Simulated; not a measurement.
## Charge state +1 of Mg_i (void) in GaN (F-43m)

Wanted: the geometry of Mg_i (void) at charge +1 in GaN (F-43m), and the states that it brings. We take a cell of 54 host atoms with 1 Mg put in.

Calculated with an electronic-structure code; plane-wave PAW DFT, r2SCAN; relaxation and single points of a defect supercell at fixed charge in a uniform background.

### 1. Starting point

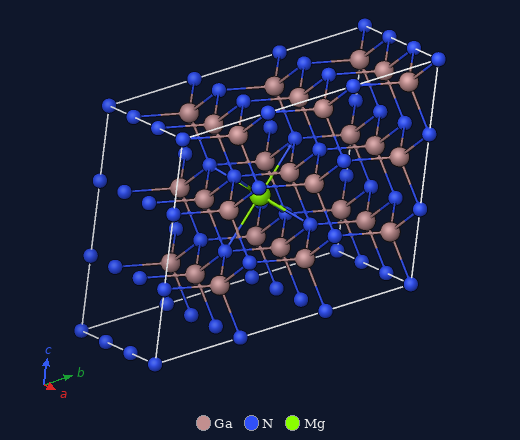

Start, viewed slightly off an axis; gallium pink, nitrogen blue, magnesium green. Bonds to atoms that aren't drawn are left out. Some periodic images of atoms are drawn too.

The cell holds 55 atoms: 27 Ga, 27 N and 1 Mg. Its edges and angles: a = 9.542 Å, b = 9.542 Å, c = 9.542 Å, α = 60.0°, β = 60.0°, γ = 60.0°. It derives from GaN (space group F-43m). Nearest the centre at fractional (0.250, 0.250, 0.917): Mg55 at 0.00 Å, Ga25 at 1.95 Å, Ga7 at 1.95 Å, Ga19 at 1.95 Å, Ga29 at 1.95 Å, N20 at 2.25 Å, N8 at 2.25 Å, N2 at 2.25 Å. The cell carries charge +1.

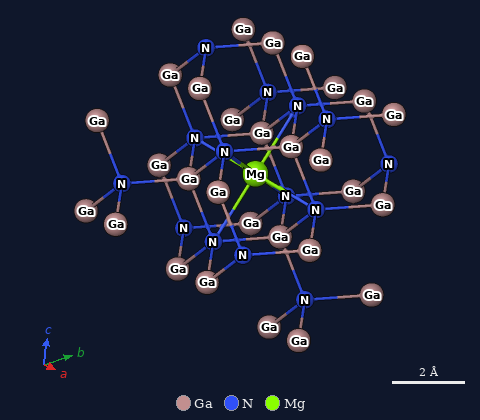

The atoms within 5 Å of the centre.

As a file:

```xyz
55
Lattice="0.0000 6.7473 6.7473 6.7473 0.0000 6.7473 6.7473 6.7473 0.0000" Properties=species:S:1:pos:R:3 pbc="T T T"
Ga    0.0000    0.0000    0.0000
N     1.1245    1.1245    1.1245
Ga    2.2491    2.2491    0.0000
N     3.3736    3.3736    1.1245
Ga    4.4982    4.4982    0.0000
N     5.6227    5.6227    1.1245
Ga    2.2491    0.0000    2.2491
N     3.3736    1.1245    3.3736
Ga    4.4982    2.2491    2.2491
N     5.6227    3.3736    3.3736
Ga    6.7473    4.4982    2.2491
N     7.8718    5.6227    3.3736
Ga    4.4982    0.0000    4.4982
N     5.6227    1.1245    5.6227
Ga    6.7473    2.2491    4.4982
N     7.8718    3.3736    5.6227
Ga    8.9964    4.4982    4.4982
N    10.1209    5.6227    5.6227
Ga    0.0000    2.2491    2.2491
N     1.1245    3.3736    3.3736
Ga    2.2491    4.4982    2.2491
N     3.3736    5.6227    3.3736
Ga    4.4982    6.7473    2.2491
N     5.6227    7.8718    3.3736
Ga    2.2491    2.2491    4.4982
N     3.3736    3.3736    5.6227
Ga    4.4982    4.4982    4.4982
N     5.6227    5.6227    5.6227
Ga    6.7473    6.7473    4.4982
N     7.8718    7.8718    5.6227
Ga    4.4982    2.2491    6.7473
N     5.6227    3.3736    7.8718
Ga    6.7473    4.4982    6.7473
N     7.8718    5.6227    7.8718
Ga    8.9964    6.7473    6.7473
N    10.1209    7.8718    7.8718
Ga    0.0000    4.4982    4.4982
N     1.1245    5.6227    5.6227
Ga    2.2491    6.7473    4.4982
N     3.3736    7.8718    5.6227
Ga    4.4982    8.9964    4.4982
N     5.6227   10.1209    5.6227
Ga    2.2491    4.4982    6.7473
N     3.3736    5.6227    7.8718
Ga    4.4982    6.7473    6.7473
N     5.6227    7.8718    7.8718
Ga    6.7473    8.9964    6.7473
N     7.8718   10.1209    7.8718
Ga    4.4982    4.4982    8.9964
N     5.6227    5.6227   10.1209
Ga    6.7473    6.7473    8.9964
N     7.8718    7.8718   10.1209
Ga    8.9964    8.9964    8.9964
N    10.1209   10.1209   10.1209
Mg    7.8718    7.8718    3.3736
```

Screening for the image-charge correction: ε∞ = 6.00, ε0 = 10.56, computed on the host (DFPT, PBEsol, on the r2SCAN cell), and a cell off the functional's own equilibrium shifts the ionic part.

The cell's shortest repeat is 9.5 Å.

The total moment is held at 1 μB.

### 2. Relaxation, r2SCAN

Random displacements of about 0.05 Å break the site symmetry at the start, so that the relaxation can reach a distorted minimum if there is one. Forces are taken on a 2×2×2 shifted mesh. The cell holds 1 electron fewer than the neutral one, with a uniform background that keeps it neutral on the whole. The electron count is odd, so at least one spin is unpaired; this run locks the moment at 1 μB.

File qp1_M1.relax/input.yaml:

```yaml
crystal:
  lattice:
    - [0.0, 2.24909694, 2.24909694]
    - [2.24909694, 0.0, 2.24909694]
    - [2.24909694, 2.24909694, 0.0]
  atoms:
    - { symbol: Ga, position: [0.0, 0.0, 0.0] }
    - { symbol: "N", position: [0.25, 0.25, 0.25] }
  supercell: [3, 3, 3]
  defects: [{ interstitial: { symbol: Mg, position: [0.25, 0.25, 0.916667] } }]
total_charge: 1
basis:
  ecutwfc: 500
  xc_grid: 2
hamiltonian:
  xc: r2scan
  pseudopotentials: { kind: paw, paw: { folder: soft_1 } }
kpoints:
  mp_grid: { grid: [2, 2, 2], shift: [0.5, 0.5, 0.5] }
magnetization:
  spin_polarized: true
  initial_magnetization: 1
  spin_locking: { lock_magnetization: hard }
scf:
  occupations: { method: fixed }
  max_iter: 100
output:
  forces: true
  charged_corrections: { epsilon: 6.0, static_epsilon: 10.56 }
relax:
  f_tol: 0.02
  max_steps: 80
  random_displacement: { amplitude: 0.05, seed: 6539 }
checkpoint:
  write: "../qp1_M1.relax.run"
  compress: false
  write_wavefunctions: true
  write_every: 100000
```

Launch:

```console
$ dft run input.yaml --threads 4 --pin off --max-ram 15073MiB --backend cpu --events-out ev --progress --plain --runs-dir out
```

Numbers of over 12 decimals in the logs are rounded to 6 here.

What it wrote:

```text
[... repeated set-up lines and file paths are left out, and long positions are rounded to six places ...]
Warning: This run holds its total moment fixed (magnetization.spin_locking.lock_magnetization: hard) and mixes its density by anderson or broyden (scf.mixing.algorithm, typed or taken by auto). [...]
Engine: dft, x86_64-unknown-linux-gnu
Pseudopotentials: kind: paw
Pseudopotential: Ga, paw, valence charge 13, recommended cutoff 500 eV (meta_gga), soft_1/Ga.paw
Pseudopotential: N, paw, valence charge 5, recommended cutoff 500 eV (meta_gga), soft_1/N.paw
Pseudopotential: Mg, paw, valence charge 10, recommended cutoff 500 eV (meta_gga), soft_1/Mg.paw
Functional definition: r2SCAN
  parameter k0 = 0.174
  parameter k1 = 0.065
  parameter a1 = 4.9479
  exchange = r2scan_x(k0 = k0, k1 = k1, a1 = a1)
  correlation = r2scan_c
Crystal: 55 atoms, lattice volume = 614.353 Å³
Basis set: ecut = 500 eV, 15593 PW (Γ), exchange–correlation on 144×144×144 points (8 copies of the dense FFT grid, shifted against one another)
Bands: 303, of which v1, the nominal top of the filled ones, is band 248 counted from 1 (247 counted from 0)
Symmetry: 1 space group operations
k-points: 4 of 8 (time reversal used)
Non-local potential: Ga, projectors of the file, l = 0: 2, l = 1: 2, l = 2: 3, l = 3: 1
Non-local potential: N, projectors of the file, l = 0: 2, l = 1: 2, l = 2: 1
Non-local potential: Mg, projectors of the file, l = 0: 3, l = 1: 2, l = 2: 1
PAW form: soft (Blöchl's): semilocal exchange-correlation on the pseudo side does not see the compensation charge
PAW frozen core: Ga, regenerated for the run's functional (the file was generated under x = pbe(κ = 0.804, μ = 0.219515), c = pbe(β = 0.066725))
PAW frozen core: N, regenerated for the run's functional (the file was generated under x = pbe(κ = 0.804, μ = 0.219515), c = pbe(β = 0.066725))
PAW frozen core: Mg, regenerated for the run's functional (the file was generated under x = pbe(κ = 0.804, μ = 0.219515), c = pbe(β = 0.066725))
PAW one-centre angular grid: Ga, 590 points (default); XC on 160 Gauss nodes
PAW one-centre angular grid: N, 302 points (default); XC on 160 Gauss nodes
PAW one-centre angular grid: Mg, 302 points (default); XC on 224 Gauss nodes
Initial density: superposition of atomic densities (chi_scale 0.1, normalization cell, long waves kept (reshape's long-wave potential 0.23 eV rms))
Starting moments: Σ|m| = 1 μB on 55 of 55 sites
Initial wavefunctions: pseudopotential atomic-orbital guess
Functional: x = r2scan, c = r2scan; τ floored in thin density (d = 2e-4 eV/Å³)
SCF iter   1: F=—  HF=-114701.172054 eV  |F-HF|=—  |Δ(HF+E_count)|=         —  Δρ=6.07e-2 (↑5.86e-2 ↓6.07e-2)  dr2=7.00e1  dr2_τ=1.87e0  dr2_m=5.20e-2  M=1.000 μB ∫|m|=1.019 μB  β_m=1.20  ethr=3.10e-3  ⟨swp⟩=5.0  Hψ=6916  notcnv=0  defer=414
preconditioner: auto → Resta (q_TF=auto, 2.632 Å⁻¹)  ε∞=4.4  [insulator: Δε(μ)=0.742 eV  Ē_g=17.997 eV  n_scr=168 (ndim 8)  ℏωp=33.1 eV  f_vac=0.000  ε∞_Penn≈4.4]
spin=Collinear: Resta preconditioning applied to the charge; magnetization (m = ρ↑ − ρ↓) channel mixes plain (no charge-response kernel on spin).
SCF iter   2: F=—  HF=-114689.121651 eV  |F-HF|=—  |Δ(HF+E_count)|=    1.21e1  Δρ=3.83e-2 (↑3.83e-2 ↓3.79e-2)  dr2=2.62e1  dr2_τ=9.30e-2  dr2_m=1.23e-3  M=1.000 μB ∫|m|=1.095 μB  β_m=1.20  ethr=3.10e-3  ⟨swp⟩=2.1  Hψ=4126  notcnv=0  defer=409  κ⁻¹=1.0e0(r=1)
SCF iter   3: F=—  HF=-114686.426102 eV  |F-HF|=—  |Δ(HF+E_count)|=    2.70e0  Δρ=1.68e-2 (↑1.63e-2 ↓1.68e-2)  dr2=3.97e0  dr2_τ=2.27e-2  dr2_m=2.92e-3  M=1.000 μB ∫|m|=1.107 μB  β_m=1.20  ethr=3.10e-3  ⟨swp⟩=2.4  Hψ=3960  notcnv=0  defer=422  κ⁻¹=7.7e-2(r=2)
SCF iter   4: F=—  HF=-114686.276219 eV  |F-HF|=—  |Δ(HF+E_count)|=   1.50e-1  Δρ=9.04e-3 (↑9.04e-3 ↓8.84e-3)  dr2=1.15e0  dr2_τ=1.11e-2  dr2_m=3.86e-4  M=1.000 μB ∫|m|=1.093 μB  β_m=1.20  ethr=8.01e-4  ⟨swp⟩=2.0  Hψ=2686  notcnv=0  defer=420  κ⁻¹=1.0e-2(r=3)
SCF iter   5: F=—  HF=-114686.210285 eV  |F-HF|=—  |Δ(HF+E_count)|=   6.59e-2  Δρ=2.30e-3 (↑2.30e-3 ↓2.11e-3)  dr2=8.89e-2  dr2_τ=4.50e-4  dr2_m=8.58e-4  M=1.000 μB ∫|m|=1.084 μB  β_m=1.20  ethr=2.32e-4  ⟨swp⟩=2.0  Hψ=3019  notcnv=0  defer=425  κ⁻¹=3.8e-4(r=4)
SCF iter   6: F=—  HF=-114686.245407 eV  |F-HF|=—  |Δ(HF+E_count)|=   3.51e-2  Δρ=1.77e-3 (↑1.49e-3 ↓1.77e-3)  dr2=3.06e-2  dr2_τ=1.72e-4  dr2_m=2.97e-4  M=1.000 μB ∫|m|=1.096 μB  β_m=1.20  ethr=1.80e-5  ⟨swp⟩=2.5  Hψ=3995  notcnv=0  defer=428  κ⁻¹=2.4e-4(r=5)
SCF iter   7: F=—  HF=-114686.262799 eV  |F-HF|=—  |Δ(HF+E_count)|=   1.74e-2  Δρ=7.68e-4 (↑7.68e-4 ↓6.89e-4)  dr2=5.93e-3  dr2_τ=3.09e-5  dr2_m=1.10e-4  M=1.000 μB ∫|m|=1.095 μB  β_m=1.20  ethr=6.18e-6  ⟨swp⟩=2.9  Hψ=3997  notcnv=0  defer=428  κ⁻¹=8.7e-5(r=6)
SCF iter   8: F=—  HF=-114686.264468 eV  |F-HF|=—  |Δ(HF+E_count)|=   1.67e-3  Δρ=2.17e-4 (↑2.17e-4 ↓2.07e-4)  dr2=8.42e-4  dr2_τ=5.18e-6  dr2_m=1.37e-5  M=1.000 μB ∫|m|=1.091 μB  β_m=1.20  ethr=1.20e-6  ⟨swp⟩=2.0  Hψ=4388  notcnv=0  defer=428  κ⁻¹=1.8e-5(r=7)
SCF iter   9: F=—  HF=-114686.264559 eV  |F-HF|=—  |Δ(HF+E_count)|=   9.12e-5  Δρ=8.28e-5 (↑8.18e-5 ↓8.28e-5)  dr2=8.69e-5  dr2_τ=9.93e-7  dr2_m=3.51e-6  M=1.000 μB ∫|m|=1.091 μB  β_m=1.20  ethr=1.70e-7  ⟨swp⟩=2.0  Hψ=3997  notcnv=0  defer=428  κ⁻¹=3.4e-6(r=8)
SCF iter  10: F=—  HF=-114686.264700 eV  |F-HF|=—  |Δ(HF+E_count)|=   1.40e-4  Δρ=4.59e-5 (↑4.59e-5 ↓4.51e-5)  dr2=1.71e-5  dr2_τ=2.24e-7  dr2_m=1.33e-7  M=1.000 μB ∫|m|=1.092 μB  β_m=1.20  ethr=1.75e-8  ⟨swp⟩=2.0  Hψ=3979  notcnv=0  defer=428  κ⁻¹=6.7e-7(r=8)
SCF iter  11: F=—  HF=-114686.264756 eV  |F-HF|=—  |Δ(HF+E_count)|=   5.67e-5  Δρ=2.73e-5 (↑2.73e-5 ↓2.72e-5)  dr2=6.13e-6  dr2_τ=6.08e-8  dr2_m=9.51e-8  M=1.000 μB ∫|m|=1.092 μB  β_m=1.20  ethr=2.02e-9  ⟨swp⟩=3.0  Hψ=6416  notcnv=0  κ⁻¹=1.0e-6(r=8)
SCF iter  12: F=-114686.264774 eV  HF=-114686.264773 eV  |F-HF|=4.50e-7  |Δ(HF+E_count)|=   1.68e-5  Δρ=1.17e-5 (↑1.14e-5 ↓1.17e-5)  dr2=1.67e-6  dr2_τ=1.33e-8  dr2_m=1.27e-8  M=1.000 μB ∫|m|=1.092 μB  ethr=1.24e-9  ⟨swp⟩=3.0  Hψ=6344  notcnv=0
SCF 1 converged in 12 iterations: F = -114686.264774 eV  dr2 = 1.67e-6
  greatest PAW one-centre occupation: 1.000 electrons in one spin orbital (limit 2), on the Mg atom at site 54 (counted from 0), in its partial waves of l = 0
relax step   1: F+E_penalty+E_count = -114686.26477370 eV  Δ(F+E_penalty+E_count) = +0.000e0 eV  max|allowed force component| = 7.519e0 eV/Å  Δτ_max = 0.0000 Å  (12 SCF iters, dr2 threshold 1.00e-5 eV, accepted)
[... the SCF cycles and remarks between the steps are left out from here to the last step ...]
[...]
SCF iter   1: F=—  HF=-114693.747021 eV  |F-HF|=—  |Δ(HF+E_count)|=         —  Δρ=8.65e-5 (↑8.12e-5 ↓8.65e-5)  dr2=1.01e-4  dr2_τ=1.06e-4  dr2_m=3.07e-7  M=1.000 μB ∫|m|=1.093 μB  β_m=1.20  ethr=2.74e-7  ⟨swp⟩=4.0  Hψ=5461  notcnv=0  defer=427
SCF iter   2: F=—  HF=-114693.747079 eV  |F-HF|=—  |Δ(HF+E_count)|=   5.78e-5  Δρ=6.05e-5 (↑6.05e-5 ↓5.95e-5)  dr2=4.52e-5  dr2_τ=1.17e-7  dr2_m=1.26e-8  M=1.000 μB ∫|m|=1.093 μB  β_m=1.20  ethr=2.04e-8  ⟨swp⟩=2.0  Hψ=4532  notcnv=0  defer=406  κ⁻¹=1.0e0(r=1)
SCF iter   3: F=—  HF=-114693.747044 eV  |F-HF|=—  |Δ(HF+E_count)|=   3.47e-5  Δρ=3.20e-5 (↑3.11e-5 ↓3.20e-5)  dr2=1.25e-5  dr2_τ=4.68e-8  dr2_m=3.53e-9  M=1.000 μB ∫|m|=1.093 μB  β_m=1.20  ethr=9.14e-9  ⟨swp⟩=2.0  Hψ=2429  notcnv=0  defer=406  κ⁻¹=8.4e-2(r=2)
SCF iter   4: F=—  HF=-114693.747044 eV  |F-HF|=—  |Δ(HF+E_count)|=   2.13e-7  Δρ=7.34e-6 (↑7.17e-6 ↓7.34e-6)  dr2=1.10e-6  dr2_τ=7.62e-9  dr2_m=1.63e-9  M=1.000 μB ∫|m|=1.093 μB  β_m=1.20  ethr=2.52e-9  ⟨swp⟩=2.0  Hψ=3823  notcnv=0  defer=406  κ⁻¹=2.8e-3(r=3)
SCF iter   5: F=—  HF=-114693.747044 eV  |F-HF|=—  |Δ(HF+E_count)|=   3.04e-7  Δρ=4.19e-6 (↑4.19e-6 ↓3.92e-6)  dr2=3.40e-7  dr2_τ=1.35e-9  dr2_m=1.17e-9  M=1.000 μB ∫|m|=1.093 μB  β_m=1.20  ethr=2.22e-10  ⟨swp⟩=2.0  Hψ=2662  notcnv=0  defer=406  κ⁻¹=5.3e-4(r=4)
SCF iter   6: F=—  HF=-114693.747044 eV  |F-HF|=—  |Δ(HF+E_count)|=   8.49e-8  Δρ=2.42e-6 (↑1.98e-6 ↓2.42e-6)  dr2=9.23e-8  dr2_τ=3.55e-10  dr2_m=1.23e-9  M=1.000 μB ∫|m|=1.093 μB  β_m=1.20  ethr=2.02e-11  ⟨swp⟩=1.6  Hψ=6530  notcnv=0  κ⁻¹=2.7e-4(r=5)
SCF iter   7: F=-114693.747044 eV  HF=-114693.747044 eV  |F-HF|=6.72e-9  |Δ(HF+E_count)|=   2.85e-9  Δρ=6.08e-7 (↑6.08e-7 ↓5.42e-7)  dr2=5.45e-9  dr2_τ=3.01e-11  dr2_m=1.48e-10  M=1.000 μB ∫|m|=1.093 μB  ethr=1.86e-11  ⟨swp⟩=3.0  Hψ=6408  notcnv=0
SCF 5 converged in 7 iterations: F = -114693.747044 eV  dr2 = 5.45e-9
relax step   5: F+E_penalty+E_count = -114693.74704414 eV  Δ(F+E_penalty+E_count) = -2.128e-4 eV  max|allowed force component| = 3.055e-3 eV/Å  Δτ_max = 0.0018 Å  (7 SCF iters, accepted)
NSCF: frozen V_eff on 4 k-points
the band table was solved once a step of the walk had ended and its energy, with any forces and stress, was formed, with the checks that follow a solve (9465 applications of the Hamiltonian). They found nothing against the state; [...]
iter 1 solved again at ethr=1.10e-12 eV; its pass at ethr=3.10e-3 eV (dr2=5.43e-9 eV) is discarded
SCF iter   1: F=—  HF=-114693.747044 eV  |F-HF|=—  |Δ(HF+E_count)|=         —  Δρ=6.08e-7 (↑6.08e-7 ↓5.42e-7)  dr2=5.44e-9  dr2_τ=3.00e-11  dr2_m=1.48e-10  M=1.000 μB ∫|m|=1.093 μB  β_m=1.20  ethr=1.10e-12  ⟨swp⟩=2.0  Hψ=8681  notcnv=0
SCF iter   2: F=-114693.747044 eV  HF=-114693.747044 eV  |F-HF|=4.05e-9  |Δ(HF+E_count)|=   3.93e-9  Δρ=4.08e-7 (↑4.07e-7 ↓4.08e-7)  dr2=3.12e-9  dr2_τ=1.60e-11  dr2_m=6.35e-12  M=1.000 μB ∫|m|=1.093 μB  ethr=1.10e-12  ⟨swp⟩=2.0  Hψ=4436  notcnv=0
SCF 6 converged in 2 iterations: F = -114693.747044 eV  dr2 = 3.12e-9
NSCF: frozen V_eff on 4 k-points
the band table was solved once a step of the walk had ended and its energy, with any forces and stress, was formed, with the checks that follow a solve (7183 applications of the Hamiltonian). They found nothing against the state; [...]
SCF converged after 2 iterations
Stability not checked: this state was not tested for a lower state beside it, because the mixer in use, unlike msr1, does not test its closes by its own steps (another_mixer; see scf.mixing.algorithm and scf.lower_state_search)
Magnetization: 1.0000 μB (248.0000 up, 247.0000 down)
Absolute magnetization: 1.0494 μB (∫|ρ↑−ρ↓|, with the PAW one-centre terms)
Spin contamination: 0.0004 ħ² per cell (⟨S²⟩ above its minimum at these occupations)
Per-site moments (μB) at R_I (Å): [(0.00224838, 0.799625), (0.022851, 0.819833), (0.0019373, 0.799723), [... 52 left out ...]
Free energy (F): -114693.747044 eV
Harris-Foulkes:  -114693.747044 eV  (|F-HF|=4.05e-9)
Internal energy: -114693.747044 eV  (E = F + TS)
E sigma→0 (E₀):  -114693.747044 eV
Fermi energy:    12.906875 (↑ 13.355950, ↓ 9.667922) eV
--- Per-component energies (eV) ---
  E_band       = -609.886297
  E_kinetic    = 6569.803861
  E_local      = -39334.057718  (includes V_loc(G=0)·N_el)
  E_nonlocal   = -1242.555427
  E_hartree    = 24623.105143
  E_xc         = -3153.929787
  E_vxc        = -3818.045169  (∫ρ·V_xc dr)
  E_paw        = -58108.394423  (= ΣΔE_a)
  E_vpaw       = -12239.806263  (= ΣTr[D̂ρ^β])
  E_aug_tail   = 0.000574  (compensation charges beyond the density's cutoff)
  E_vtau       = 208.562868  (kinetic-family band-sum trace: ∫τ·v_τ [+ j·A + Jᵃ·Aᵃ] dr)
  E_ewald      = -44029.262045
  E_core_change = -18.457222  (= ΣΔE_core)
  E_smearing   = -0.000000  (= −TS)
  E_closure    = -0.000000  (closes the sum)
  E_deformation_potential = 18.482125  (in the stress; not in F)
  Σ components = -114693.747044   (vs F -114693.747044, Δ=0.00e0)
--- Forces (eV/Å), atoms counted from 1 ---
  atom   1  Ga     0.00042298     0.00009538    -0.00017229
  atom   2  N      0.00092809     0.00011633     0.00036479
  [... 4 atoms left out ...]
  atom   7  Ga     0.00139854    -0.00085423    -0.00156229
  atom   8  N      0.00160273     0.00033486     0.00062603
  [... 3 atoms left out ...]
  atom  12  N      0.00047691    -0.00070829     0.00066082
  [... 6 atoms left out ...]
  atom  19  Ga    -0.00246328     0.00306727    -0.00246046
  atom  20  N      0.00093735     0.00182858     0.00095011
  [... 4 atoms left out ...]
  atom  25  Ga    -0.00190904    -0.00175194    -0.00154159
  [... 3 atoms left out ...]
  atom  29  Ga    -0.00099917    -0.00097596     0.00201347
  atom  30  N      0.00052231     0.00020783     0.00237774
  [... 24 atoms left out ...]
  atom  55  Mg     0.00071078    -0.00122578     0.00120132
  max |Σ_I F_I| component: 3.43e-3 eV/Å
--- Charged-cell corrections in eV (Makov–Payne, q = +1.000 e, ε = 10.560) ---
  F (periodic)     = -114693.747044  (uncorrected; the corrections below are reported, never added to it)
  E_corr1          = +0.231646  (monopole, q²α_M/2εL)
  F Makov-Payne    = -114693.515398  (F + E_corr1; no measured alignment; for a localised charge, not one spread in a band: unchecked)
  no potential alignment in this run, which stands beside a crystal: run the host's input off dft write-host-input, and read the two finished runs by dft place-levels (neither reads a slab, a wire or a sheet, whose cell leaves a vacuum)
--- Band table (eV; the first three rows and the last of 8) ---
  k-point 0 ↑: bands = ["-67.8835", "-33.0167", "-33.0161", "-33.0160", [... 295 left out ...] "19.7387", "20.0266", "20.0266", "20.1702"]
  k-point 1 ↑: bands = ["-67.8835", "-33.0167", "-33.0161", "-33.0160", [... 295 left out ...] "19.2989", "19.4466", "19.6155", "19.7972"]
  [... further k-points left out ...]
--- Relaxed structure (5 steps of the walk, 5 accepted, 0 SCFs on fresh bases) ---
  F+E_penalty+E_count = -114693.74704414 eV   max|allowed force component| = 3.055e-3 eV/Å
  atoms:
    - { symbol: Ga, position: [0.000592, -0.000530, -0.001713] }
    - { symbol: N, position: [0.088032, 0.086901, 0.078533] }
    [... 4 atoms left out ...]
    - { symbol: Ga, position: [-0.036267, 0.344723, 0.011757] }
    - { symbol: N, position: [0.088072, 0.411467, 0.078520] }
    [... 3 atoms left out ...]
    - { symbol: N, position: [0.088034, 0.411478, 0.753956] }
    [... 6 atoms left out ...]
    - { symbol: Ga, position: [0.345834, -0.037396, 0.011763] }
    - { symbol: N, position: [0.412591, 0.086939, 0.078518] }
    [... 4 atoms left out ...]
    - { symbol: Ga, position: [0.345915, 0.344794, 0.011850] }
    [... 3 atoms left out ...]
    - { symbol: Ga, position: [0.345837, 0.344709, 0.629650] }
    - { symbol: N, position: [0.412589, 0.411460, 0.754002] }
    [... 24 atoms left out ...]
    - { symbol: Mg, position: [0.250378, 0.249219, 0.916294] }
```

Wall time 7.8 min (4 threads of AMD EPYC 7R13 (Zen 3), shared host); peak memory 6.3 GiB; 30 min of CPU time.

(Continued in part 2 of 2.)

[Logs are printed without paths, hosts, clocks, repeated set-up lines and the standing remarks that a program may print on its own settings, such as how far it seeks lower states.]

[Hosts, paths, dates, database ids (printed as entryN), source tags and the programs' standing remarks are cut or masked in the printed files.]

[A defect's name tells the site on which it was built; relaxed atoms can leave that site.]

[For some hosts the program warned that the k-mesh of the response run may be too coarse for force constants and the static dielectric constant; such warnings are not shown here.]
